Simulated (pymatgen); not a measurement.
# SrFe₂As₂: X-ray powder diffraction

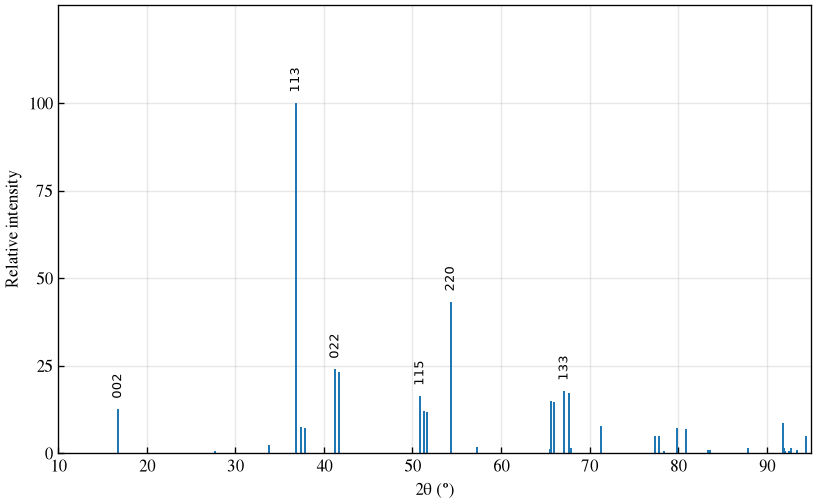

SrFe₂As₂ in the orthorhombic space group Fmmm, with a = 5.518 Å, b = 5.578 Å and c = 12.296 Å. What is shown is a simulation from the crystal structure: Co Kα radiation (1.7903 Å), from 10° to 95°, kinematic theory, the atoms at rest. Lines under 0.5 % of the strongest are left out.

The strongest line is (113) at 2θ = 36.82°, which by Bragg's law belongs to a spacing of 2.834 Å. The next strongest, (220) at 54.31°, reaches 43 % of it. Towards low angles the pattern ends with (002) at 16.74°, from planes 6.148 Å apart. Beyond 61° no line exceeds 18 %; atomic scattering factors for X-rays fall with angle.

The nine strongest lines:

| 2θ (°) | d (Å) | hkl | planes | relative intensity |
| --- | --- | --- | --- | --- |
| 36.82 | 2.834 | 113 | 8 | 100 |
| 41.27 | 2.540 | 022 | 4 | 24 |
| 41.66 | 2.517 | 202 | 4 | 23 |
| 50.88 | 2.084 | 115 | 8 | 16 |
| 54.31 | 1.961 | 220 | 4 | 43 |
| 65.64 | 1.651 | 026 | 4 | 15 |
| 65.93 | 1.645 | 206 | 4 | 15 |
| 67.14 | 1.619 | 133 | 8 | 18 |
| 67.71 | 1.607 | 313 | 8 | 17 |

Run time: 1.5 s on 1 thread of Arm Neoverse V1, shared host (pymatgen, X-ray powder pattern, SrFe2As2).
